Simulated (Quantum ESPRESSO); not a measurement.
# Electron–phonon coupling in NbC

NbC, cubic, space group Fm3̄m (No. 225), a = 4.486 Å. Computed with PBE in Quantum ESPRESSO: phonons by linear response on 3 × 3 × 3 wavevectors and couplings interpolated to a 32 × 32 × 32 mesh.

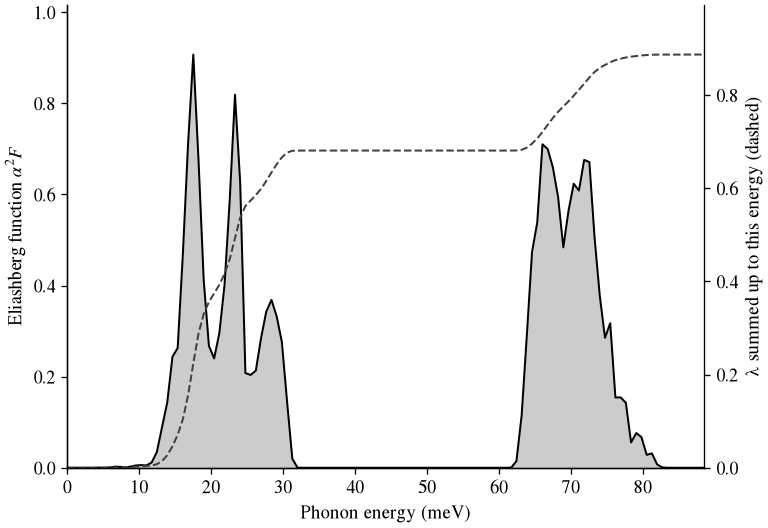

α²F counts the phonons at each energy, weighted by how strongly they scatter electrons at the Fermi level; λ is twice the integral of α²F(ω)/ω. The dashed line ends at λ = 0.88. Half of it comes from phonons under 22.5 meV. The logarithmic mean of the phonon energies, weighted by the coupling, is 27.1 meV. With μ* = 0.1 for the Coulomb repulsion the Allen–Dynes formula turns these numbers into a superconducting transition near 18 K, an estimate that depends strongly on λ and μ*.

Measured cost of this study's runs, whether or not they are used above (PBE, NbC, 2 atoms, k-mesh 9×9×9, cutoff 1115.7 eV), all on 8 MPI ranks of Arm Neoverse V2, shared host:

| program | run | q-mesh | fine q-mesh | dense mesh | wall time |
| --- | --- | --- | --- | --- | --- |
| Quantum ESPRESSO's pw.x | SCF | – | – | – | 3.9 s |
| Quantum ESPRESSO's ph.x | phonons by linear response | 3×3×3 | – | – | 5.3 min |
| Quantum ESPRESSO's epw.x | Eliashberg function and coupling | 3×3×3 | 16×16×16 | 32×32×32 | 12 min |

Each time is that of one step. Some steps read the files of earlier runs, which need not all be listed here.

[This study's Quantum ESPRESSO runs used version 7.5.]
